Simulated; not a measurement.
# The complex V_N-Pt_Ga in GaN (F-43m) at charge −1

Wanted: the geometry of V_N-Pt_Ga at charge −1 in GaN (F-43m), and the states that it brings. We take a cell of 54 host atoms with 1 site emptied and Pt put on another atom's site.

Program: an electronic-structure code. Level of theory: plane-wave PAW DFT, r2SCAN; relaxation and single points of a defect supercell at fixed charge in a uniform background. Results are calculated unless marked as measured.

### Step 1. The starting structure

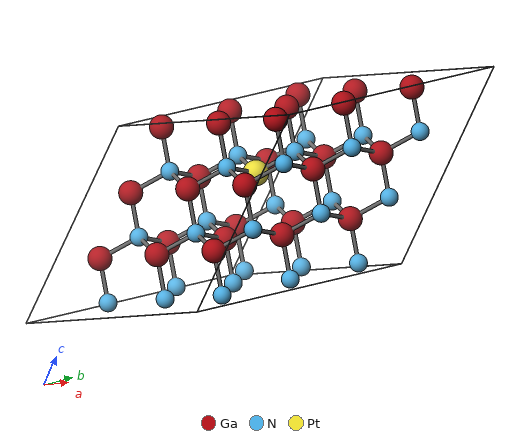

The starting structure, seen from a free direction (gallium red, nitrogen blue, platinum yellow).

The cell holds 53 atoms: 26 Ga, 26 N and 1 Pt. Its edges and angles: a = 9.542 Å, b = 9.542 Å, c = 9.542 Å, α = 60.0°, β = 60.0°, γ = 60.0°. It derives from GaN (space group F-43m). Nearest the centre at fractional (0.375, 0.375, 0.542): Pt28 at 0.97 Å, N24 at 2.45 Å, Ga44 at 2.45 Å, Ga32 at 2.45 Å, Ga27 at 2.45 Å, N12 at 2.45 Å, N29 at 2.45 Å, Ga46 at 3.33 Å. The cell carries charge −1.

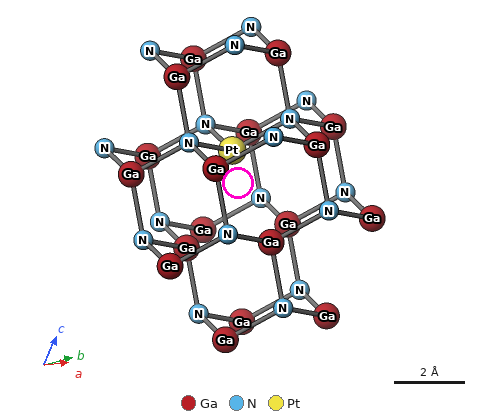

The atoms within 5 Å of the centre. A ring marks the centre wherever it is empty.

Structure file:

```xyz
53
Lattice="0.0000 6.7473 6.7473 6.7473 0.0000 6.7473 6.7473 6.7473 0.0000" Properties=species:S:1:pos:R:3 pbc="T T T"
Ga    0.0000    0.0000    0.0000
N     1.1245    1.1245    1.1245
Ga    2.2491    2.2491    0.0000
N     3.3736    3.3736    1.1245
Ga    4.4982    4.4982    0.0000
N     5.6227    5.6227    1.1245
Ga    2.2491    0.0000    2.2491
N     3.3736    1.1245    3.3736
Ga    4.4982    2.2491    2.2491
N     5.6227    3.3736    3.3736
Ga    6.7473    4.4982    2.2491
N     7.8718    5.6227    3.3736
Ga    4.4982    0.0000    4.4982
N     5.6227    1.1245    5.6227
Ga    6.7473    2.2491    4.4982
N     7.8718    3.3736    5.6227
Ga    8.9964    4.4982    4.4982
N    10.1209    5.6227    5.6227
Ga    0.0000    2.2491    2.2491
N     1.1245    3.3736    3.3736
Ga    2.2491    4.4982    2.2491
N     3.3736    5.6227    3.3736
Ga    4.4982    6.7473    2.2491
N     5.6227    7.8718    3.3736
Ga    2.2491    2.2491    4.4982
N     3.3736    3.3736    5.6227
Ga    4.4982    4.4982    4.4982
Pt    6.7473    6.7473    4.4982
N     7.8718    7.8718    5.6227
Ga    4.4982    2.2491    6.7473
N     5.6227    3.3736    7.8718
Ga    6.7473    4.4982    6.7473
N     7.8718    5.6227    7.8718
Ga    8.9964    6.7473    6.7473
N    10.1209    7.8718    7.8718
Ga    0.0000    4.4982    4.4982
N     1.1245    5.6227    5.6227
Ga    2.2491    6.7473    4.4982
N     3.3736    7.8718    5.6227
Ga    4.4982    8.9964    4.4982
N     5.6227   10.1209    5.6227
Ga    2.2491    4.4982    6.7473
N     3.3736    5.6227    7.8718
Ga    4.4982    6.7473    6.7473
N     5.6227    7.8718    7.8718
Ga    6.7473    8.9964    6.7473
N     7.8718   10.1209    7.8718
Ga    4.4982    4.4982    8.9964
N     5.6227    5.6227   10.1209
Ga    6.7473    6.7473    8.9964
N     7.8718    7.8718   10.1209
Ga    8.9964    8.9964    8.9964
N    10.1209   10.1209   10.1209
```

Screening for the image-charge correction: ε∞ = 6.00, ε0 = 10.56, computed on the host (DFPT, PBEsol, on the r2SCAN cell), and a cell off the functional's own equilibrium shifts the ionic part.

The cell's shortest repeat is 9.5 Å.

The total moment is held at 1 μB.

### Step 2. Geometry, r2SCAN

Each atom starts 0.05 Å or so off its site in a random direction: a symmetric start keeps its symmetry, and would miss off-centre moves and Jahn–Teller distortions. Forces are taken on a 2×2×2 shifted mesh. The cell holds 1 electron more than the neutral one, with a uniform background that keeps it neutral on the whole. The electron count is odd, so at least one spin is unpaired; this run locks the moment at 1 μB.

qm1_M1.relax/input.yaml reads:

```yaml
crystal:
  lattice:
    - [0.0, 6.74729083, 6.74729083]
    - [6.74729083, 0.0, 6.74729083]
    - [6.74729083, 6.74729083, 0.0]
  atoms:
    - { symbol: Ga, position: [0.0, 0.0, 0.0] }
    - { symbol: "N", position: [0.08333333, 0.08333333, 0.08333333] }
    - { symbol: Ga, position: [0.0, 0.0, 0.33333333] }
    - { symbol: "N", position: [0.08333333, 0.08333333, 0.41666667] }
    - { symbol: Ga, position: [0.0, 0.0, 0.66666667] }
    - { symbol: "N", position: [0.08333333, 0.08333333, 0.75] }
    - { symbol: Ga, position: [0.0, 0.33333333, 0.0] }
    - { symbol: "N", position: [0.08333333, 0.41666667, 0.08333333] }
    - { symbol: Ga, position: [0.0, 0.33333333, 0.33333333] }
    - { symbol: "N", position: [0.08333333, 0.41666667, 0.41666667] }
    - { symbol: Ga, position: [0.0, 0.33333333, 0.66666667] }
    - { symbol: "N", position: [0.08333333, 0.41666667, 0.75] }
    - { symbol: Ga, position: [0.0, 0.66666667, 0.0] }
    - { symbol: "N", position: [0.08333333, 0.75, 0.08333333] }
    - { symbol: Ga, position: [0.0, 0.66666667, 0.33333333] }
    - { symbol: "N", position: [0.08333333, 0.75, 0.41666667] }
    - { symbol: Ga, position: [0.0, 0.66666667, 0.66666667] }
    - { symbol: "N", position: [0.08333333, 0.75, 0.75] }
    - { symbol: Ga, position: [0.33333333, 0.0, 0.0] }
    - { symbol: "N", position: [0.41666667, 0.08333333, 0.08333333] }
    - { symbol: Ga, position: [0.33333333, 0.0, 0.33333333] }
    - { symbol: "N", position: [0.41666667, 0.08333333, 0.41666667] }
    - { symbol: Ga, position: [0.33333333, 0.0, 0.66666667] }
    - { symbol: "N", position: [0.41666667, 0.08333333, 0.75] }
    - { symbol: Ga, position: [0.33333333, 0.33333333, 0.0] }
    - { symbol: "N", position: [0.41666667, 0.41666667, 0.08333333] }
    - { symbol: Ga, position: [0.33333333, 0.33333333, 0.33333333] }
    - { symbol: Pt, position: [0.33333333, 0.33333333, 0.66666667] }
    - { symbol: "N", position: [0.41666667, 0.41666667, 0.75] }
    - { symbol: Ga, position: [0.33333333, 0.66666667, 0.0] }
    - { symbol: "N", position: [0.41666667, 0.75, 0.08333333] }
    - { symbol: Ga, position: [0.33333333, 0.66666667, 0.33333333] }
    - { symbol: "N", position: [0.41666667, 0.75, 0.41666667] }
    - { symbol: Ga, position: [0.33333333, 0.66666667, 0.66666667] }
    - { symbol: "N", position: [0.41666667, 0.75, 0.75] }
    - { symbol: Ga, position: [0.66666667, 0.0, 0.0] }
    - { symbol: "N", position: [0.75, 0.08333333, 0.08333333] }
    - { symbol: Ga, position: [0.66666667, 0.0, 0.33333333] }
    - { symbol: "N", position: [0.75, 0.08333333, 0.41666667] }
    - { symbol: Ga, position: [0.66666667, 0.0, 0.66666667] }
    - { symbol: "N", position: [0.75, 0.08333333, 0.75] }
    - { symbol: Ga, position: [0.66666667, 0.33333333, 0.0] }
    - { symbol: "N", position: [0.75, 0.41666667, 0.08333333] }
    - { symbol: Ga, position: [0.66666667, 0.33333333, 0.33333333] }
    - { symbol: "N", position: [0.75, 0.41666667, 0.41666667] }
    - { symbol: Ga, position: [0.66666667, 0.33333333, 0.66666667] }
    - { symbol: "N", position: [0.75, 0.41666667, 0.75] }
    - { symbol: Ga, position: [0.66666667, 0.66666667, 0.0] }
    - { symbol: "N", position: [0.75, 0.75, 0.08333333] }
    - { symbol: Ga, position: [0.66666667, 0.66666667, 0.33333333] }
    - { symbol: "N", position: [0.75, 0.75, 0.41666667] }
    - { symbol: Ga, position: [0.66666667, 0.66666667, 0.66666667] }
    - { symbol: "N", position: [0.75, 0.75, 0.75] }
  host:
    repeats: [3, 3, 3]
    atoms:
      - { symbol: Ga, position: [0.0, 0.0, 0.0] }
      - { symbol: "N", position: [0.25, 0.25, 0.25] }
total_charge: -1
basis:
  ecutwfc: 500
  xc_grid: 2
hamiltonian:
  xc: r2scan
  pseudopotentials: { kind: paw, paw: { folder: soft_1 } }
kpoints:
  mp_grid: { grid: [2, 2, 2], shift: [0.5, 0.5, 0.5] }
magnetization:
  spin_polarized: true
  initial_magnetization: 1
  spin_locking: { lock_magnetization: hard }
scf:
  occupations: { method: fixed }
  max_iter: 80
output:
  forces: true
  charged_corrections:
    epsilon: 6.0
    static_epsilon: 10.56
    defect_position: [0.375, 0.375, 0.541667]
relax:
  f_tol: 0.02
  max_steps: 80
  random_displacement: { amplitude: 0.05, seed: 9718 }
checkpoint:
  write: "../qm1_M1.relax.run"
  compress: false
  write_wavefunctions: true
  write_every: 100000
```

Started as:

```console
$ dft run input.yaml --threads 4 --pin off --max-ram 15073MiB --backend cpu --events-out ev --progress --plain --runs-dir out
```

Numbers of over 12 decimals in the logs are rounded to 6 here.

The program printed:

```text
[... repeated set-up lines and file paths are left out, and long positions are rounded to six places ...]
Warning: This run holds its total moment fixed (magnetization.spin_locking.lock_magnetization: hard) and mixes its density by anderson or broyden (scf.mixing.algorithm, typed or taken by auto). [...]
Engine: dft, aarch64-unknown-linux-gnu
Pseudopotentials: kind: paw
Pseudopotential: Ga, paw, valence charge 13, recommended cutoff 500 eV (meta_gga), soft_1/Ga.paw
Pseudopotential: N, paw, valence charge 5, recommended cutoff 500 eV (meta_gga), soft_1/N.paw
Pseudopotential: Pt, paw, valence charge 18, recommended cutoff 500 eV (meta_gga), soft_1/Pt.paw
Functional definition: r2SCAN
  parameter k0 = 0.174
  parameter k1 = 0.065
  parameter a1 = 4.9479
  exchange = r2scan_x(k0 = k0, k1 = k1, a1 = a1)
  correlation = r2scan_c
Crystal: 53 atoms, lattice volume = 614.353 Å³
Basis set: ecut = 500 eV, 15593 PW (Γ), exchange–correlation on 144×144×144 points (8 copies of the dense FFT grid, shifted against one another)
Bands: 297, of which v1, the nominal top of the filled ones, is band 244 counted from 1 (243 counted from 0)
Symmetry: 1 space group operations
k-points: 4 of 8 (time reversal used)
Non-local potential: Ga, projectors of the file, l = 0: 2, l = 1: 2, l = 2: 3, l = 3: 1
Non-local potential: N, projectors of the file, l = 0: 2, l = 1: 2, l = 2: 1
Non-local potential: Pt, projectors of the file, l = 0: 3, l = 1: 2, l = 2: 2, l = 3: 1
PAW form: soft (Blöchl's): semilocal exchange-correlation on the pseudo side does not see the compensation charge
PAW frozen core: Ga, regenerated for the run's functional (the file was generated under x = pbe(κ = 0.804, μ = 0.219515), c = pbe(β = 0.066725))
PAW frozen core: N, regenerated for the run's functional (the file was generated under x = pbe(κ = 0.804, μ = 0.219515), c = pbe(β = 0.066725))
PAW frozen core: Pt, regenerated for the run's functional (the file was generated under x = pbe(κ = 0.804, μ = 0.219515), c = pbe(β = 0.066725))
PAW one-centre angular grid: Ga, 590 points (default); XC on 160 Gauss nodes
PAW one-centre angular grid: N, 302 points (default); XC on 160 Gauss nodes
PAW one-centre angular grid: Pt, 590 points (default); XC on 160 Gauss nodes
Initial density: superposition of atomic densities (chi_scale 0.1, normalization cell, long waves kept (reshape's long-wave potential 0.26 eV rms))
Starting moments: Σ|m| = 1 μB on 53 of 53 sites
Initial wavefunctions: pseudopotential atomic-orbital guess
Functional: x = r2scan, c = r2scan; τ floored in thin density (d = 2e-4 eV/Å³)
SCF iter   1: F=—  HF=-121122.782240 eV  |F-HF|=—  |Δ(HF+E_count)|=         —  Δρ=7.01e-2 (↑6.40e-2 ↓7.01e-2)  dr2=1.79e2  dr2_τ=3.15e0  dr2_m=1.15e-1  M=1.000 μB ∫|m|=1.010 μB  β_m=1.20  ethr=3.10e-3  ⟨swp⟩=4.5  Hψ=6323  notcnv=0  defer=400
preconditioner: auto → Resta (q_TF=auto, 2.625 Å⁻¹)  ε∞=4.5  [insulator: Δε(μ)=0.047 eV  Ē_g=17.464 eV  n_scr=168 (ndim 8)  ℏωp=32.8 eV  f_vac=0.000  ε∞_Penn≈4.5]
spin=Collinear: Resta preconditioning applied to the charge; magnetization (m = ρ↑ − ρ↓) channel mixes plain (no charge-response kernel on spin).
SCF iter   2: F=—  HF=-121107.008418 eV  |F-HF|=—  |Δ(HF+E_count)|=    1.58e1  Δρ=3.63e-2 (↑3.63e-2 ↓3.59e-2)  dr2=2.65e1  dr2_τ=1.80e0  dr2_m=9.66e-2  M=1.000 μB ∫|m|=1.074 μB  β_m=1.20  ethr=3.10e-3  ⟨swp⟩=3.5  Hψ=4671  notcnv=0  defer=405  κ⁻¹=1.0e0(r=1)
SCF iter   3: F=—  HF=-121105.545012 eV  |F-HF|=—  |Δ(HF+E_count)|=    1.46e0  Δρ=2.57e-2 (↑2.57e-2 ↓2.57e-2)  dr2=1.14e1  dr2_τ=4.48e-2  dr2_m=4.51e-3  M=1.000 μB ∫|m|=1.104 μB  β_m=1.20  ethr=3.10e-3  ⟨swp⟩=2.0  Hψ=3614  notcnv=0  defer=406  κ⁻¹=2.1e-2(r=2)
SCF iter   4: F=—  HF=-121105.276045 eV  |F-HF|=—  |Δ(HF+E_count)|=   2.69e-1  Δρ=1.28e-2 (↑1.28e-2 ↓1.24e-2)  dr2=2.43e0  dr2_τ=2.00e-2  dr2_m=2.61e-3  M=1.000 μB ∫|m|=1.183 μB  β_m=1.20  ethr=2.34e-3  ⟨swp⟩=2.0  Hψ=2869  notcnv=0  defer=405  κ⁻¹=4.3e-3(r=3)
SCF iter   5: F=—  HF=-121105.292667 eV  |F-HF|=—  |Δ(HF+E_count)|=   1.66e-2  Δρ=6.54e-3 (↑6.45e-3 ↓6.54e-3)  dr2=6.55e-1  dr2_τ=6.40e-3  dr2_m=8.67e-4  M=1.000 μB ∫|m|=1.177 μB  β_m=1.20  ethr=4.99e-4  ⟨swp⟩=2.0  Hψ=2624  notcnv=0  defer=412  κ⁻¹=9.6e-4(r=4)
SCF iter   6: F=—  HF=-121105.294540 eV  |F-HF|=—  |Δ(HF+E_count)|=   1.87e-3  Δρ=2.13e-3 (↑2.07e-3 ↓2.13e-3)  dr2=1.18e-1  dr2_τ=1.36e-3  dr2_m=7.34e-4  M=1.000 μB ∫|m|=1.132 μB  β_m=1.20  ethr=1.34e-4  ⟨swp⟩=2.6  Hψ=3952  notcnv=0  defer=412  κ⁻¹=6.3e-5(r=5)
SCF iter   7: F=—  HF=-121105.303324 eV  |F-HF|=—  |Δ(HF+E_count)|=   8.78e-3  Δρ=1.33e-3 (↑1.33e-3 ↓1.25e-3)  dr2=1.96e-2  dr2_τ=1.33e-4  dr2_m=1.01e-4  M=1.000 μB ∫|m|=1.136 μB  β_m=1.20  ethr=2.42e-5  ⟨swp⟩=2.0  Hψ=3660  notcnv=0  defer=412  κ⁻¹=2.2e-5(r=6)
SCF iter   8: F=—  HF=-121105.314527 eV  |F-HF|=—  |Δ(HF+E_count)|=   1.12e-2  Δρ=7.89e-4 (↑7.61e-4 ↓7.89e-4)  dr2=8.58e-3  dr2_τ=8.01e-5  dr2_m=4.11e-5  M=1.000 μB ∫|m|=1.141 μB  β_m=1.20  ethr=4.02e-6  ⟨swp⟩=2.5  Hψ=3951  notcnv=0  defer=412  κ⁻¹=9.8e-6(r=7)
SCF iter   9: F=—  HF=-121105.316712 eV  |F-HF|=—  |Δ(HF+E_count)|=   2.18e-3  Δρ=1.86e-4 (↑1.86e-4 ↓1.64e-4)  dr2=4.39e-4  dr2_τ=4.74e-6  dr2_m=1.95e-5  M=1.000 μB ∫|m|=1.142 μB  β_m=1.20  ethr=1.76e-6  ⟨swp⟩=2.0  Hψ=3947  notcnv=0  defer=412  κ⁻¹=1.5e-6(r=8)
[...]
relax step  10: F+E_penalty+E_count = -121109.44519366 eV  Δ(F+E_penalty+E_count) = -2.615e-3 eV  max|allowed force component| = 6.846e-3 eV/Å  Δτ_max = 0.0089 Å  (11 SCF iters, accepted)
NSCF: frozen V_eff on 4 k-points
the band table was solved once a step of the walk had ended and its energy, with any forces and stress, was formed, with the checks that follow a solve (9151 applications of the Hamiltonian). They found nothing against the state; [...]
iter 1 solved again at ethr=8.46e-12 eV; its pass at ethr=3.10e-3 eV (dr2=4.12e-8 eV) is discarded
SCF iter   1: F=—  HF=-121109.445194 eV  |F-HF|=—  |Δ(HF+E_count)|=         —  Δρ=1.36e-6 (↑1.35e-6 ↓1.36e-6)  dr2=4.12e-8  dr2_τ=3.03e-10  dr2_m=4.83e-10  M=1.000 μB ∫|m|=1.178 μB  β_m=1.20  ethr=8.46e-12  ⟨swp⟩=1.0  Hψ=6608  notcnv=0
SCF iter   2: F=-121109.445194 eV  HF=-121109.445194 eV  |F-HF|=2.18e-8  |Δ(HF+E_count)|=   2.51e-8  Δρ=1.06e-6 (↑1.03e-6 ↓1.06e-6)  dr2=2.57e-8  dr2_τ=1.30e-10  dr2_m=1.07e-10  M=1.000 μB ∫|m|=1.178 μB  ethr=8.45e-12  ⟨swp⟩=3.0  Hψ=5332  notcnv=0
SCF 11 converged in 2 iterations: F = -121109.445194 eV  dr2 = 2.57e-8
NSCF: frozen V_eff on 4 k-points
the band table was solved once a step of the walk had ended and its energy, with any forces and stress, was formed, with the checks that follow a solve (7075 applications of the Hamiltonian). They found nothing against the state; [...]
SCF converged after 2 iterations
Stability not checked: this state was not tested for a lower state beside it, because the mixer in use, unlike msr1, does not test its closes by its own steps (another_mixer; see scf.mixing.algorithm and scf.lower_state_search)
Magnetization: 1.0000 μB (244.0000 up, 243.0000 down)
Absolute magnetization: 1.1795 μB (∫|ρ↑−ρ↓|, with the PAW one-centre terms)
Spin contamination: 0.0057 ħ² per cell (⟨S²⟩ above its minimum at these occupations)
Per-site moments (μB) at R_I (Å): [(4.384640155985321e-5, 0.802558), (-0.0001017, 0.801185), (0.000917436, 0.796875), [... 50 left out ...]
Free energy (F): -121109.445194 eV
Harris-Foulkes:  -121109.445194 eV  (|F-HF|=2.18e-8)
Internal energy: -121109.445194 eV  (E = F + TS)
E sigma→0 (E₀):  -121109.445194 eV
Fermi energy:    10.164452 (↑ 9.929275, ↓ 10.164452) eV
--- Per-component energies (eV) ---
  E_band       = -696.967402
  E_kinetic    = 6857.358411
  E_local      = -38844.523218  (includes V_loc(G=0)·N_el)
  E_nonlocal   = -1175.342183
  E_hartree    = 24136.872305
  E_xc         = -3240.525413
  E_vxc        = -3952.478823  (∫ρ·V_xc dr)
  E_paw        = -65180.647540  (= ΣΔE_a)
  E_vpaw       = -12075.276828  (= ΣTr[D̂ρ^β])
  E_aug_tail   = 0.001150  (compensation charges beyond the density's cutoff)
  E_vtau       = 219.548663  (kinetic-family band-sum trace: ∫τ·v_τ [+ j·A + Jᵃ·Aᵃ] dr)
  E_ewald      = -43644.658705
  E_core_change = -17.980001  (= ΣΔE_core)
  E_smearing   = -0.000000  (= −TS)
  E_closure    = -0.000000  (closes the sum)
  E_deformation_potential = -18.127609  (in the stress; not in F)
  Σ components = -121109.445194   (vs F -121109.445194, Δ=0.00e0)
--- Forces (eV/Å), atoms counted from 1 ---
  atom   1  Ga     0.00058753     0.00032359     0.00009672
  atom   2  N     -0.00141538     0.00141121     0.00069972
  [... 7 atoms left out ...]
  atom  10  N     -0.00248000     0.00117627     0.00163192
  atom  11  Ga     0.00477310     0.00445724     0.00464383
  atom  12  N      0.00317283    -0.00152787    -0.00539671
  [... 9 atoms left out ...]
  atom  22  N      0.00356603     0.00015817     0.00332802
  [... 1 atom left out ...]
  atom  24  N      0.00270074    -0.00065766     0.00140232
  [... 2 atoms left out ...]
  atom  27  Ga     0.00110419    -0.00143990    -0.00008457
  atom  28  Pt    -0.00641969     0.00013462     0.00402060
  atom  29  N     -0.00309829     0.00023052     0.00101725
  [... 2 atoms left out ...]
  atom  32  Ga    -0.00261587    -0.00154461    -0.00132761
  [... 11 atoms left out ...]
  atom  44  Ga     0.00682236    -0.00223894    -0.00668337
  [... 9 atoms left out ...]
  max |Σ_I F_I| component: 2.31e-3 eV/Å
--- Charged-cell corrections in eV (Makov–Payne, q = -1.000 e, ε = 10.560) ---
  F (periodic)     = -121109.445194  (uncorrected; the corrections below are reported, never added to it)
  E_corr1          = +0.231646  (monopole, q²α_M/2εL)
  F Makov-Payne    = -121109.213548  (F + E_corr1; no measured alignment; for a localised charge, not one spread in a band: unchecked)
  no potential alignment in this run, which stands beside a crystal: run the host's input off dft write-host-input, and read the two finished runs by dft place-levels (neither reads a slab, a wire or a sheet, whose cell leaves a vacuum)
--- Band table (eV; the first three rows and the last of 8) ---
  k-point 0 ↑: bands = ["-89.3593", "-43.0396", "-42.9187", "-42.8251", [... 289 left out ...] "18.8980", "19.0984", "19.4029", "19.6716"]
  k-point 1 ↑: bands = ["-89.3593", "-43.0396", "-42.9187", "-42.8251", [... 289 left out ...] "18.6205", "18.7894", "19.2153", "19.3063"]
  [... further k-points left out ...]
--- Relaxed structure (10 steps of the walk, 8 accepted, 0 SCFs on fresh bases) ---
  F+E_penalty+E_count = -121109.44519366 eV   max|allowed force component| = 6.846e-3 eV/Å
  atoms:
    - { symbol: Ga, position: [0.000123, 0.000614, -0.000743] }
    - { symbol: N, position: [0.084150, 0.084673, 0.081039] }
    [... 7 atoms left out ...]
    - { symbol: N, position: [0.078653, 0.417396, 0.416972] }
    - { symbol: Ga, position: [-6.502015247283888e-5, 0.334110, 0.667027] }
    - { symbol: N, position: [0.078512, 0.420876, 0.747346] }
    [... 9 atoms left out ...]
    - { symbol: N, position: [0.416840, 0.079101, 0.417090] }
    [... 1 atom left out ...]
    - { symbol: N, position: [0.420244, 0.078734, 0.747752] }
    [... 2 atoms left out ...]
    - { symbol: Ga, position: [0.330405, 0.330781, 0.349371] }
    - { symbol: Pt, position: [0.367861, 0.368303, 0.565546] }
    - { symbol: N, position: [0.418552, 0.419238, 0.750829] }
    [... 2 atoms left out ...]
    - { symbol: Ga, position: [0.330280, 0.660713, 0.345659] }
    [... 11 atoms left out ...]
    - { symbol: Ga, position: [0.660637, 0.330776, 0.345081] }
    [... 9 atoms left out ...]
```

Elapsed: 25 min, on 4 threads of Arm Neoverse V2, shared host; peak memory 6.1 GiB.

(Part 1 of 2 ends here.)

[Logs are printed without paths, hosts, clocks, repeated set-up lines and the standing remarks that a program may print on its own settings, such as how far it seeks lower states.]

[Hosts, paths, dates, database ids (printed as entryN), source tags and the programs' standing remarks are cut or masked in the printed files.]

[A defect's name tells the site on which it was built; relaxed atoms can leave that site.]

[For some hosts the program warned that the k-mesh of the response run may be too coarse for force constants and the static dielectric constant; such warnings are not shown here.]
